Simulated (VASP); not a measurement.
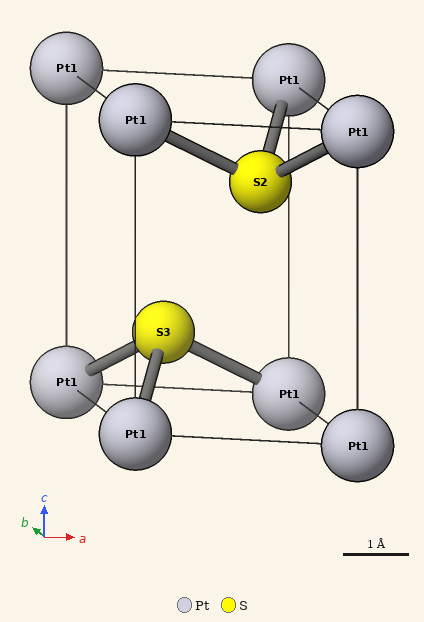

Fig. 1: The structure as given in the input (ball-and-stick view of the cell of the calculation, seen slightly off an axis; atoms are numbered from 1 in the order of the input). Near neighbours in the crystal (not all of them lie inside the picture): Pt has 6 S at 2.34 Å; S has 3 Pt at 2.34 Å.

## Run report: PtS2, dielectric calculation

The run: dielectric calculation of PtS2 (P-3m1, 3 atoms in the cell). Method and program: Kohn-Sham DFT of a periodic cell, PBE, VASP PAW PBE potentials, recommended, no spin polarisation (VASP 6.6.1).

The structure derives from an entry of the Crystallography Open Database. It belongs to a series of runs on one base structure; here: grid = ENCUT=340 k=5x5x3 EDIFF=1e-08 PREC=Accurate LREAL=False SIGMA=0.01.

## INCAR
```
  PREC = Accurate
  ENCUT = 340
  EDIFF = 1E-8
  ISMEAR = 0
  SIGMA = 0.01
  LREAL = F
  LASPH = T
  NELM = 100
  ALGO = Normal
  ISIF = 2
  LWAVE = F
  LCHARG = F
  GGA = PE
  LEPSILON = T
```

## KPOINTS
```
regular mesh
0
Gamma
  5 5 3
```

## POSCAR
```
PtS2
1.0
    3.5432000000      0.0000000000      0.0000000000
   -1.7716000000      3.0685012107      0.0000000000
    0.0000000000      0.0000000000      5.0388000000
Pt S
1 2
Direct
    0.0000000000      0.0000000000      0.0000000000
    0.6666666667      0.3333333333      0.7730000000
    0.3333333333      0.6666666667      0.2270000000
```

Machine: 1 thread of Intel Xeon (Emerald Rapids), 128 GiB of memory available, shared host.

Run as:
```bash
cat potpaw_PBE.64/Pt/POTCAR potpaw_PBE.64/S/POTCAR > POTCAR
mpirun -np 1 vasp_std > vasp.out
```

## OSZICAR
```
N       E                     dE             d eps       ncg     rms          rms(c)
DAV:   1     0.933769642596E+02    0.93377E+02   -0.81951E+03   368   0.905E+02
DAV:   2    -0.127149391259E+02   -0.10609E+03   -0.10362E+03   465   0.212E+02
DAV:   3    -0.166208642417E+02   -0.39059E+01   -0.38970E+01   479   0.461E+01
DAV:   4    -0.166637133400E+02   -0.42849E-01   -0.42844E-01   466   0.512E+00
DAV:   5    -0.166645170081E+02   -0.80367E-03   -0.80364E-03   493   0.664E-01    0.200E+01
DAV:   6    -0.154926574153E+02    0.11719E+01   -0.79247E+00   374   0.289E+01    0.130E+01
DAV:   7    -0.152952882669E+02    0.19737E+00   -0.13740E+00   374   0.129E+01    0.630E+00
DAV:   8    -0.152772693357E+02    0.18019E-01   -0.73108E-02   416   0.221E+00    0.127E+00
DAV:   9    -0.152728153211E+02    0.44540E-02   -0.14622E-02   444   0.136E+00    0.221E-01
DAV:  10    -0.152730723340E+02   -0.25701E-03   -0.16614E-03   458   0.299E-01    0.120E-01
[... 108 further cycles ...]
RMM:   6    -0.134534401323E+01   -0.10825E-01   -0.85392E-04   583   0.194E-01    0.702E-02
RMM:   7    -0.134719448593E+01   -0.18505E-02   -0.14890E-04   587   0.729E-02    0.222E-02
RMM:   8    -0.134722952987E+01   -0.35044E-04   -0.57859E-06   595   0.185E-02    0.104E-02
RMM:   9    -0.134759877564E+01   -0.36925E-03   -0.24021E-06   588   0.937E-03    0.182E-03
RMM:  10    -0.134764430054E+01   -0.45525E-04   -0.86975E-07   614   0.248E-03    0.112E-03
RMM:  11    -0.134764269887E+01    0.16017E-05   -0.74873E-06   618   0.781E-04    0.496E-04
RMM:  12    -0.134765742372E+01   -0.14725E-04    0.42431E-06   583   0.531E-04    0.106E-04
RMM:  13    -0.134765543057E+01    0.19932E-05   -0.12285E-06   442   0.105E-04    0.287E-05
RMM:  14    -0.134765586680E+01   -0.43623E-06   -0.13556E-07   250   0.692E-05    0.110E-05
RMM:  15    -0.134765580808E+01    0.58715E-07    0.31853E-08   183   0.621E-05    0.268E-06
```

## Parts of OUTCAR
```
PREC = Accurate
   ENCUT = 340
   EDIFF = 1E-8
   ISMEAR = 0
   LREAL = F
   LASPH = T
   NELM = 100
   ISIF = 2
   GGA = PE
   LEPSILON = T

 Found     12 irreducible k-points:

 Following reciprocal coordinates:
            Coordinates               Weight
  0.000000  0.000000  0.000000      1.000000
  0.200000  0.000000  0.000000      6.000000
  0.400000  0.000000  0.000000      6.000000
  0.200000  0.200000  0.000000      6.000000
  0.400000  0.200000  0.000000      6.000000
  0.000000  0.000000  0.333333      2.000000
   k-points           NKPTS =     12   k-points in BZ     NKDIM =     12   number of bands    NBANDS=     15
   number of dos      NEDOS =    301   number of ions     NIONS =      3
   total plane-waves  NPLWV =  17280
   dimension x,y,z NGX =    24 NGY =   24 NGZ =   30
   dimension x,y,z NGXF=    48 NGYF=   48 NGZF=   60
   ions per type =               1   2
   NGX,Y,Z   is equivalent  to a cutoff of  11.26, 11.26,  9.90 a.u.
   NGXF,Y,Z  is equivalent  to a cutoff of  22.52, 22.52, 19.80 a.u.
 SYSTEM =  unknown system
   PREC   = accura    normal or accurate (medium, high low for compatibility)
   ISTART =      0    job   : 0-new  1-cont  2-samecut
   ICHARG =      2    charge: 1-file 2-atom 10-const
   ISPIN  =      1    spin polarized calculation?
   LNONCOLLINEAR =      F non collinear calculations
   LSORBIT =      F    spin-orbit coupling
   LASPH  =      T    aspherical Exc in radial PAW
   ENCUT  =  340.0 eV  24.99 Ry    5.00 a.u.   5.33  5.33  7.58*2*pi/ulx,y,z
   NELM   =    100;   NELMIN=  2; NELMDL= -5     # of ELM steps
   EDIFF  = 0.1E-07   stopping-criterion for ELM
   LREAL  =      F    real-space projection
   EDIFFG = 0.1E-06   stopping-criterion for IOM
   NSW    =      0    number of steps for IOM
   IBRION =     -1    ionic relax: 0-MD 1-quasi-New 2-CG
   NFREE  =      0    steps in history (QN), initial steepest desc. (CG)
   ISIF   =      2    stress and relaxation
   ISYM   =      2    0-nonsym 1-usesym 2-fastsym
   POTIM  = 0.5000    time-step for ionic-motion
   TEBEG  =    0.0;   TEEND  =   0.0 temperature during run
   PSTRESS=    0.0 pullay stress
   NELECT =      22.0000    total number of electrons
   NUPDOWN=      -1.0000    fix difference up-down
   EMIN   =  10.00;   EMAX   =-10.00  energy-range for DOS
   EFERMI =   0.00;   METHOD = LEGACY
   ISMEAR =     0;   SIGMA  =   0.01  broadening in eV -4-tet -1-fermi 0-gaus
   EFERMI_NEDOS =   21; number of points for ismear=-14 and -15
   IALGO  =     38    algorithm
   IMIX   =      4    mixing-type and parameters
     AMIX     =   0.40;   BMIX     =  1.00
     AMIX_MAG =   1.60;   BMIX_MAG =  1.00
  volume/ion in A,a.u.               =      18.26       123.23
  Fermi-wavevector in a.u.,A,eV,Ry     =   1.207812  2.282434 19.848315  1.458810
  Thomas-Fermi vector in A             =   2.343439
   LORBIT       =      0    0 simple, 1 ext, 2 COOP (PROOUT), +10 PAW based schemes
   GGA     = PE    functional components
   LHFCALC =     F    Hartree Fock is set to
   AEXX    =    0.0000 exact exchange contribution
   IVDW    =     0    specifies the selected vdW correction
   LEPSILON=     T    determine dielectric tensor
   LRPA    =     F    only Hartree local field effects (RPA)
 non-spin polarized calculation
 Gauss-broadening in eV      SIGMA  =   0.01
  energy-cutoff  :      340.00
  volume of cell :       54.78
 maximum number of plane-waves:       801
 NGX is ok and might be reduce to    24
   NGX = 11   NGY = 11   NGZ = 15

--------------------------------------- Ionic step        1  -------------------------------------------

 number of electron      21.9999994 magnetization

 E-fermi :   6.6856     XC(G=0): -10.5760     alpha+bet :-12.0455

 val. band max:        6.6127485322   @ k =   0.0000   0.0000   0.0000
 cond. band min:       7.9320439671   @ k =   0.2000   0.2000   0.0000
 fundamental gap:      1.3192954349
 Fermi energy:         6.6856147686

 k-point     1 :       0.0000    0.0000    0.0000
  band No.  band energies     occupation
      1      -8.8230      2.00000
      2      -5.5821      2.00000
      3      -0.2952      2.00000
      4      -0.2952      2.00000
      5      -0.1789      2.00000
      6       2.7671      2.00000
      7       2.7671      2.00000
      8       4.9472      2.00000
      9       5.5942      2.00000
     10       5.5942      2.00000
     11       6.6127      2.00000
     12       9.1983      0.00000
     13       9.1983      0.00000
     14      11.5326      0.00000
     15      12.5092      0.00000

 k-point     2 :       0.2000    0.0000    0.0000
  band No.  band energies     occupation
      1      -8.3059      2.00000
      2      -5.8853      2.00000
      3       0.0405      2.00000
      4       0.0603      2.00000
      5       0.3747      2.00000
      6       1.9490      2.00000
      7       2.4714      2.00000
      8       3.9077      2.00000
      9       5.4321      2.00000
     10       5.4513      2.00000
     11       6.4315      2.00000
     12       8.2365      0.00000
     13       9.0169      0.00000
     14      12.5184      0.00000
     15      13.9346      0.00000

 k-point     3 :       0.4000    0.0000    0.0000
  band No.  band energies     occupation
      1      -7.1581      2.00000
      2      -6.3790      2.00000
      3      -0.4763      2.00000
      4       0.5159      2.00000
      5       1.3251      2.00000
      6       1.8538      2.00000
      7       2.7363      2.00000
      8       3.4609      2.00000
      9       4.1741      2.00000
     10       4.2333      2.00000
     11       4.8404      2.00000
     12       8.4788      0.00000
     13       9.4624      0.00000
     14      12.1490      0.00000
     15      13.6976      0.00000

 k-point     4 :       0.2000    0.2000    0.0000
  band No.  band energies     occupation
      1      -7.4517      2.00000
      2      -6.2461      2.00000
      3       0.2452      2.00000
      4       0.5024      2.00000
      5       0.8104      2.00000
      6       1.4956      2.00000
      7       2.0001      2.00000
      8       3.5260      2.00000
      9       4.3785      2.00000
     10       4.7103      2.00000
     11       6.3528      2.00000
     12       7.9320      0.00000
     13       8.7576      0.00000
     14      12.7471      0.00000
     15      14.4661      0.00000

 k-point     5 :       0.4000    0.2000    0.0000
  band No.  band energies     occupation
      1      -6.6361      2.00000
      2      -6.5625      2.00000
      3      -0.4630      2.00000
      4       0.4250      2.00000
      5       1.1128      2.00000
      6       2.0830      2.00000
      7       2.2143      2.00000
      8       3.3032      2.00000
      9       3.7739      2.00000
     10       4.5230      2.00000
     11       5.4806      2.00000
     12       8.0845      0.00000
     13       8.2553      0.00000
     14      12.4464      0.00000
     15      14.4389      0.00000

 k-point     6 :       0.0000    0.0000    0.3333
  band No.  band energies     occupation
      1      -8.6224      2.00000
      2      -6.1029      2.00000
      3      -0.2806      2.00000
      4      -0.2806      2.00000
      5       0.7276      2.00000
      6       2.7493      2.00000
      7       2.7493      2.00000
      8       4.5280      2.00000
      9       5.4522      2.00000
     10       5.4522      2.00000
     11       5.9566      2.00000
     12       9.5474      0.00000
     13       9.5474      0.00000
     14      11.9554      0.00000
     15      13.7390      0.00000

 [... further k-points ...]

  FORCE on cell =-STRESS in cart. coord.  units (eV):
  Direction    XX          YY          ZZ          XY          YZ          ZX
  --------------------------------------------------------------------------------------
  -------------------------------------------------------------------------------------
  Total        3.9143977      3.9143977      3.2703209      0.0000000      0.0000000     -0.0000000
  in kB      114.4791611    114.4791611     95.6427079      0.0000000      0.0000000     -0.0000000
  external PRESSURE =     108.2003434 kB  Pullay stress =       0.0000000 kB

 VOLUME and BASIS-vectors are now :
 -----------------------------------------------------------------------------
  energy-cutoff  :      340.00
  volume of cell :       54.78
      direct lattice vectors                 reciprocal lattice vectors
     3.543200000  0.000000000  0.000000000     0.282230752  0.162946001  0.000000000
    -1.771600000  3.068501211  0.000000000     0.000000000  0.325892001  0.000000000
     0.000000000  0.000000000  5.038800000     0.000000000  0.000000000  0.198459951

 POSITION                                       TOTAL-FORCE (eV/Angst)
 -----------------------------------------------------------------------------------
      0.00000      0.00000      0.00000         0.000000      0.000000      0.000000
      1.77160      1.02283      3.89499        -0.000000      0.000000     -1.232705
     -0.00000      2.04567      1.14381        -0.000000     -0.000000      1.232705
 -----------------------------------------------------------------------------------
    total drift:                                0.000000     -0.000000     -0.000000

  FREE ENERGIE OF THE ION-ELECTRON SYSTEM (eV)
  ---------------------------------------------------
  free  energy   TOTEN  =       -15.2731372590 eV

  energy  without entropy=      -15.2731372590  energy(sigma->0) =      -15.27313726

 HEAD OF MICROSCOPIC STATIC DIELECTRIC TENSOR (INDEPENDENT PARTICLE, excluding Hartree and local field effects)
 ------------------------------------------------------
          19.356832     0.000000     0.000000
           0.000000    19.356832     0.000000
           0.000000     0.000000    12.331234
 ------------------------------------------------------

 Free energy of the ion-electron system (eV)
  ---------------------------------------------------
  ---------------------------------------------------
  free energy    TOTEN  =        -2.79657984 eV

  energy without entropy =       -2.79657984

------------------------ aborting loop because EDIFF is reached ----------------------------------------

--------------------------------------- Ionic step        2  -------------------------------------------

------------------------ aborting loop because EDIFF is reached ----------------------------------------

--------------------------------------- Ionic step        3  -------------------------------------------

 Free energy of the ion-electron system (eV)
  ---------------------------------------------------
  ---------------------------------------------------
  free energy    TOTEN  =        -1.34765581 eV

  energy without entropy =       -1.34765581

------------------------ aborting loop because EDIFF is reached ----------------------------------------

 PIEZOELECTRIC TENSOR FIELD DIRECTION 3  (e Angst)
 -----------------------------------------------------------------------------
     0.00527  0.00000 -0.00000           (  0.00010  0.00000  0.00000)
    -0.00000  0.00527  0.00000           (  0.00000  0.00010  0.00000)
    -0.00000  0.00000 -0.01038           (  0.00000  0.00000  0.00003)

 PIEZOELECTRIC TENSOR FIELD DIRECTION 3  (C/m^2)
 -----------------------------------------------------------------------------
     0.00154  0.00000 -0.00000
    -0.00000  0.00154  0.00000
    -0.00000  0.00000 -0.00304

 MACROSCOPIC STATIC DIELECTRIC TENSOR (including local field effects in DFT)
 ------------------------------------------------------
          18.130397     0.000000     0.000000
           0.000000    18.130397     0.000000
           0.000000     0.000000     9.496869
 ------------------------------------------------------

 PIEZOELECTRIC TENSOR (including local field effects)  for field in x, y, z        (e  Angst)
          XX          YY          ZZ          XY          YZ          ZX
  --------------------------------------------------------------------------------
  x     0.00000     0.00000     0.00000     0.00000     0.00000     0.00000
  y     0.00000     0.00000     0.00000     0.00000     0.00000     0.00000
  z     0.00000     0.00000     0.00000     0.00000     0.00000     0.00000

 PIEZOELECTRIC TENSOR (including local field effects)  for field in x, y, z        (C/m^2)
          XX          YY          ZZ          XY          YZ          ZX
  --------------------------------------------------------------------------------
  x     0.00000     0.00000     0.00000     0.00000     0.00000     0.00000
  y     0.00000     0.00000     0.00000     0.00000     0.00000     0.00000
  z     0.00000     0.00000     0.00000     0.00000     0.00000     0.00000

 BORN EFFECTIVE CHARGES (including local field effects) (in |e|, cummulative output)
 ---------------------------------------------------------------------------------
 ion    1
    1     2.82219     0.00000     0.00000
    2     0.00000     2.82219     0.00000
    3     0.00000     0.00000    -0.63394
 ion    2
    1    -1.41109     0.00000     0.00000
    2     0.00000    -1.41109    -0.00000
    3     0.00000    -0.00000     0.31697
 ion    3
    1    -1.41109     0.00000     0.00000
    2     0.00000    -1.41109    -0.00000
    3     0.00000    -0.00000     0.31697
```

## CONTCAR
```
PtS2
   1.00000000000000
     3.5432000000000001    0.0000000000000000    0.0000000000000000
    -1.7716000000000001    3.0685012107000000    0.0000000000000000
     0.0000000000000000    0.0000000000000000    5.0388000000000002
  Pt              S
     1     2
Direct
     0.0000000000000000    0.0000000000000000    0.0000000000000000
     0.6666666667000030    0.3333333332999970    0.7730000000000032
     0.3333333332999970    0.6666666667000030    0.2269999999999968

  0.00000000E+00  0.00000000E+00  0.00000000E+00
  0.00000000E+00  0.00000000E+00  0.00000000E+00
  0.00000000E+00  0.00000000E+00  0.00000000E+00
```

## Key numbers

| quantity | value |
| --- | --- |
| outcome | converged |
| space group (tolerance 0.01 Å) | P-3m1 (164) |
| electrons treated | 22 |
| Fermi energy of the self-consistent step | 6.686 eV |
| gap on the k-point mesh | 1.32 eV |
| ε∞ (xx, yy, zz) | 18.13, 18.13, 9.50 |
| wall time | 46 s |
| peak memory | 0.17 GiB |

## Notes

Settings chosen away from the usual ones: grid = ENCUT=340 k=5x5x3 EDIFF=1e-08 PREC=Accurate LREAL=False SIGMA=0.01. The settings depart from the standard set-up of this series, which can bear on the numbers. Spin–orbit coupling is left out, which matters for Pt.
